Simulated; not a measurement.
**AlRu: single-point calculation**

System: AlRu (Pm-3m, 4 atoms in the cell).
Method: DFT PBE, scalar-relativistic, plane waves, PAW, no spin polarisation.

The structure derives from an entry of the Crystallography Open Database. It belongs to a series of runs on one base structure; here: the relaxed cell repeated 2 times. Figures and captions count atoms from 1; the log counts them from 0 in places.

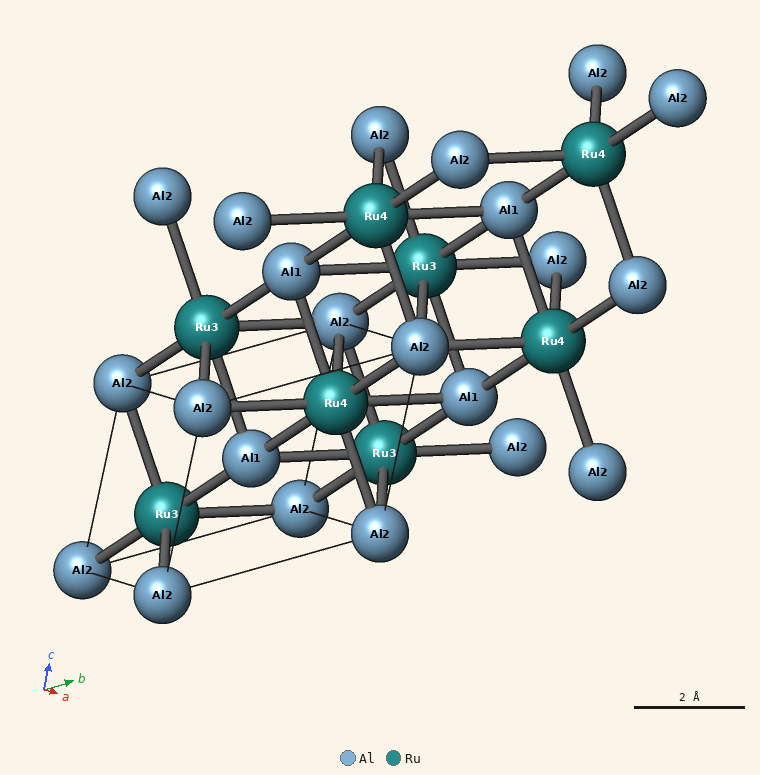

Figure 1. The input geometry (ball-and-stick view of the cell of the calculation, repeated 1 × 2 × 2, seen slightly off an axis; atoms are numbered from 1 in the order of the input). An atom can appear more than once, as a periodic image. Near neighbours in the periodic cell (some may lie outside the picture): Al has 8 Ru at 2.60 Å; Ru has 8 Al at 2.60 Å.

## Key numbers

| quantity | value |
| --- | --- |
| outcome | converged |
| space group (tolerance 0.01 Å) | Pm-3m (221) |
| electrons treated | 38 |
| free energy | −12834.9505 eV |
| Fermi energy | 15.883 eV |
| gap on the k-point mesh | none (metallic) |
| pressure | 0.01 GPa |
| largest force (length of the vector) | under 0.001 eV/Å |
| hardware | 1 thread of Intel Xeon @ 2.50GHz (Skylake/Cascade Lake), 189 GiB of memory available, shared host |
| wall time | 7 s |
| peak memory | 0.37 GiB |

## The input
```yaml
crystal:
  lattice:
    - [-3.0040847247, 0.0, -3.0040847247]
    - [0.0, -3.0040847247, -3.0040847247]
    - [-3.0040847247, -3.0040847247, 0.0]
  atoms:
    - { symbol: Al, position: [0.5, 0.5, 0.5] }
    - { symbol: Al, position: [0.0, 0.0, 0.0] }
    - { symbol: Ru, position: [0.25, 0.25, 0.25] }
    - { symbol: Ru, position: [0.75, 0.75, 0.75] }
basis:
  ecutwfc: 420
kpoints:
  mp_grid: { grid: [10, 10, 10] }
hamiltonian:
  xc: pbe
scf:
  occupations: { method: gaussian, width: 0.15 }
output:
  forces: true
  stress: true
  eigenvalues: true
  write_density: true
  write_potential: true
  elf: true
  volumetric_format: npy
```

Launch command:
```bash
dft run input.yaml --threads 1 --pin off --max-ram 2560MiB --backend cpu --events-out ev --progress --plain --runs-dir out
```

## The program's output
```
Engine: dft, x86_64-unknown-linux-gnu
Pseudopotentials: kind: paw
Pseudopotential: Al, paw, valence charge 3, recommended cutoff 420 eV (normal), Al.paw
Pseudopotential: Ru, paw, valence charge 16, recommended cutoff 420 eV (normal), Ru.paw
Functional definition: PBE
  parameter kappa = 0.804
  parameter beta = 0.06672455060314922
  exchange = pbe_x(kappa = kappa, mu = beta*pi^2/3)
  correlation = pbe_c(beta = beta)
Crystal: 4 atoms, lattice volume = 54.221 Å³
Basis set: ecut = 420 eV, 1067 PW (Γ), exchange–correlation on 60×60×60 points (8 copies of the dense FFT grid, shifted against one another)
Bands: 23, of which v1, the nominal top of the filled ones, is band 19 counted from 1 (18 counted from 0)
Symmetry: 96 space group operations
Space group: Pm-3m (ITA 221), of the structure as read, at distance tolerance 3.8e-5 Å
k-points: 47 of 1000
Non-local potential: Al, projectors of the file, l = 0: 2, l = 1: 2, l = 2: 1
Non-local potential: Ru, projectors of the file, l = 0: 3, l = 1: 2, l = 2: 2, l = 3: 1
PAW form: soft (Blöchl's): semilocal exchange-correlation on the pseudo side does not see the compensation charge
PAW one-centre angular grid: Al, 110 points (default); XC on 64 Gauss nodes
PAW one-centre angular grid: Ru, 590 points (default); XC on 64 Gauss nodes
Initial density: superposition of atomic densities (neutral atoms: chi_scale 0, normalization atom), corrected by the library's trained network
Initial wavefunctions: pseudopotential atomic-orbital guess
Functional: x = pbe(κ = 0.804, μ = 0.2195149727645171), c = pbe(β = 0.06672455060314922)
SCF iter   1: F=—  HF=-12834.951138 eV  |F-HF|=—  |Δ(HF+E_count)|=         —  Δρ=3.24e-3  dr2=6.01e-3  ethr=1.77e-3  ⟨swp⟩=5.1  Hψ=4435  notcnv=0
preconditioner: auto → Kerker (q_TF=auto, 2.571 Å⁻¹)  [metal: Δε(μ)=0.035 eV  Ē_g=5.826 eV  σ=0.150 eV  W_gap=0.13  n_scr=14 (ndim 8)  ℏωp=23.7 eV  f_vac=0.000  D(μ)=3.43/eV (n_scr^D=26)]
SCF iter   2: F=—  HF=-12834.950583 eV  |F-HF|=—  |Δ(HF+E_count)|=   5.55e-4  Δρ=1.48e-3  dr2=1.18e-3  ethr=1.58e-5  ⟨swp⟩=2.2  Hψ=1894  notcnv=0
SCF iter   3: F=—  HF=-12834.950410 eV  |F-HF|=—  |Δ(HF+E_count)|=   1.74e-4  Δρ=2.52e-4  dr2=2.03e-5  ethr=3.10e-6  ⟨swp⟩=2.0  Hψ=1539  notcnv=0
SCF iter   4: F=—  HF=-12834.950484 eV  |F-HF|=—  |Δ(HF+E_count)|=   7.44e-5  Δρ=3.50e-5  dr2=7.44e-7  ethr=5.34e-8  ⟨swp⟩=2.4  Hψ=1878  notcnv=0
iter 5 did not close the SCF: its close was put off for the readings that it lacked (scf_convergence_deferred on its scf_iter line)
SCF iter   5: F=-12834.950484 eV  HF=-12834.950484 eV  |F-HF|=6.41e-8  |Δ(HF+E_count)|=   8.06e-8  Δρ=1.20e-5  dr2=9.79e-8  ethr=1.96e-9  ⟨swp⟩=2.1  Hψ=1808  notcnv=0
SCF iter   6: F=-12834.950484 eV  HF=-12834.950484 eV  |F-HF|=2.61e-9  |Δ(HF+E_count)|=   2.10e-8  Δρ=3.51e-6  dr2=5.77e-9  ethr=2.58e-10  ⟨swp⟩=5.7  Hψ=6638  notcnv=0
SCF 1 converged in 6 iterations: F = -12834.950484 eV  dr2 = 5.77e-9
  greatest PAW one-centre occupation: 0.998 electrons in one spin orbital (limit 2), on the Ru atom at site 3 (counted from 0), in its partial waves of l = 0
SCF converged after 6 iterations
Free energy (F): -12834.950484 eV
Harris-Foulkes:  -12834.950484 eV  (|F-HF|=2.61e-9)
Internal energy: -12834.911912 eV  (E = F + TS)
E sigma→0 (E₀):  -12834.931198 eV
Entropy (-TS):   -0.038572 eV (-9.643 meV/atom)
Fermi energy:    15.882940 eV
--- Per-component energies (eV) ---
  E_band       = -247.806653
  E_kinetic    = 1085.312632
  E_local      = -3620.153450  (includes V_loc(G=0)·N_el)
  E_nonlocal   = 709.133982
  E_hartree    = 1286.193379
  E_xc         = -463.978974
  E_vxc        = -540.823942  (∫ρ·V_xc dr)
  E_paw        = -7858.352232  (= ΣΔE_a)
  E_vpaw       = -453.658187  (= ΣTr[D̂ρ^β])
  E_aug_tail   = -0.000339  (compensation charges beyond the density's cutoff)
  E_ewald      = -3973.066910
  E_smearing   = -0.038572  (= −TS)
  E_closure    = -0.000000  (closes the sum)
  Σ components = -12834.950484   (vs F -12834.950484, Δ=0.00e0)
--- Forces (eV/Å), atoms counted from 1 ---
  atom   1  Al     0.00000000    -0.00000000     0.00000000
  atom   2  Al     0.00000000    -0.00000000     0.00000000
  atom   3  Ru     0.00000000     0.00000000     0.00000000
  atom   4  Ru    -0.00000000     0.00000000     0.00000000
  max |Σ_I F_I| component: 6.86e-29 eV/Å
--- Stress (GPa, compression-positive) ---
        0.008609       0.000000       0.000000
       -0.000000       0.008609      -0.000000
       -0.000000      -0.000000       0.008609
  P = ⅓ Tr σ = 0.0086 GPa (0.086 kbar)
--- Band table (eV; the first three rows and the last of 47) ---
  k-point 0: bands = ["-55.9131", "-55.8697", "-26.0187", "-26.0187", "-26.0187", "-25.8656", "-25.8656", "-25.8656", "6.2860", "11.3160", "11.3160", "11.3160", "12.3765", "12.3765", "16.0508", "16.0508", "16.0508", "17.4729", "17.4729", "18.3795", "19.9747", "19.9747", "19.9747"]
  k-point 1: bands = ["-55.9120", "-55.8707", "-26.0154", "-26.0150", "-26.0150", "-25.8702", "-25.8695", "-25.8695", "6.4280", "11.2201", "11.4061", "11.4061", "12.4274", "12.4274", "15.8978", "15.9529", "15.9529", "17.1196", "17.1196", "18.6573", "19.1296", "20.2534", "20.2534"]
  k-point 2: bands = ["-55.9089", "-55.8738", "-26.0059", "-26.0046", "-26.0046", "-25.8831", "-25.8808", "-25.8808", "6.8442", "10.9657", "11.6692", "11.6692", "12.5757", "12.5757", "15.4992", "15.6636", "15.6636", "16.3955", "16.3955", "17.4912", "19.4975", "20.7169", "20.7169"]
  k-point 46: bands = ["-55.8934", "-55.8889", "-26.0565", "-26.0487", "-25.9745", "-25.9154", "-25.8428", "-25.8375", "10.1070", "10.2662", "10.8893", "11.7047", "13.5594", "13.9690", "14.2617", "14.3331", "14.4416", "14.5748", "15.1985", "15.6732", "17.8712", "18.0424", "22.4729"]
```

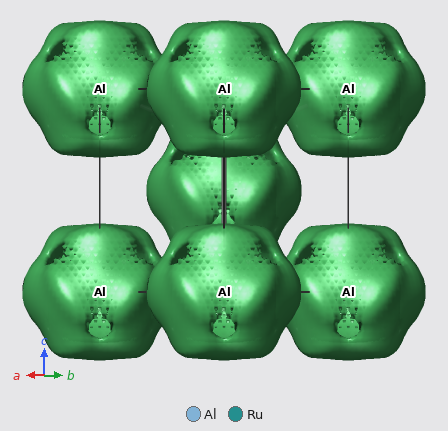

Figure 2. Isosurface of the ELF at 0.45 (green), seen along [110]. Core shells and regions of very low density are left out. Sticks mark near contacts. The outline is the calculation cell. Profiles from the grid: Al–Ru (2.60 Å): the ELF is about 0.40 at the midpoint (no shared electron pair). Core electrons are frozen (PAW), so the fields are smoothed inside the atomic spheres.

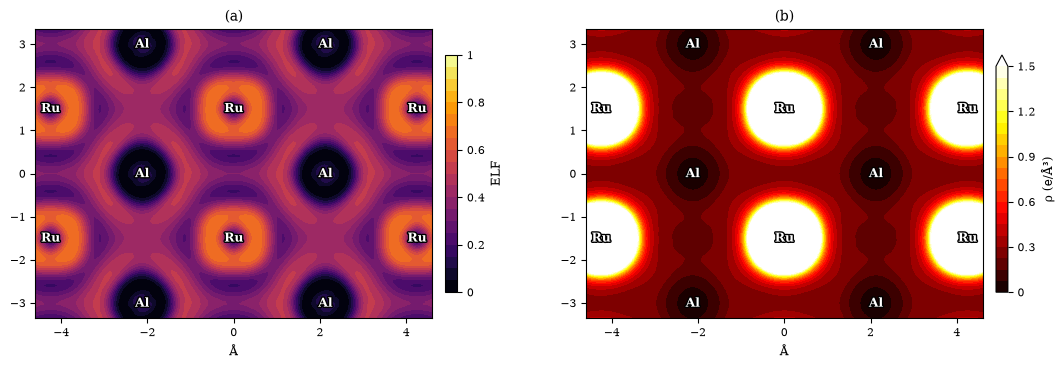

Figure 3. (a) ELF; (b) valence pseudo-density on the (11̄0) plane of the calculation cell. The section cuts through Al and Ru sites. Al–Ru (2.60 Å): ρ is about 0.35 e/Å³ halfway; the ELF is about 0.40 at the midpoint; no localised pair between them. Away from the nuclei the density in this plane falls to 0.2 e/Å³ at its lowest. The strong features right at Ru lie inside the PAW spheres (semicore, d or f shells) and say nothing about bonding.
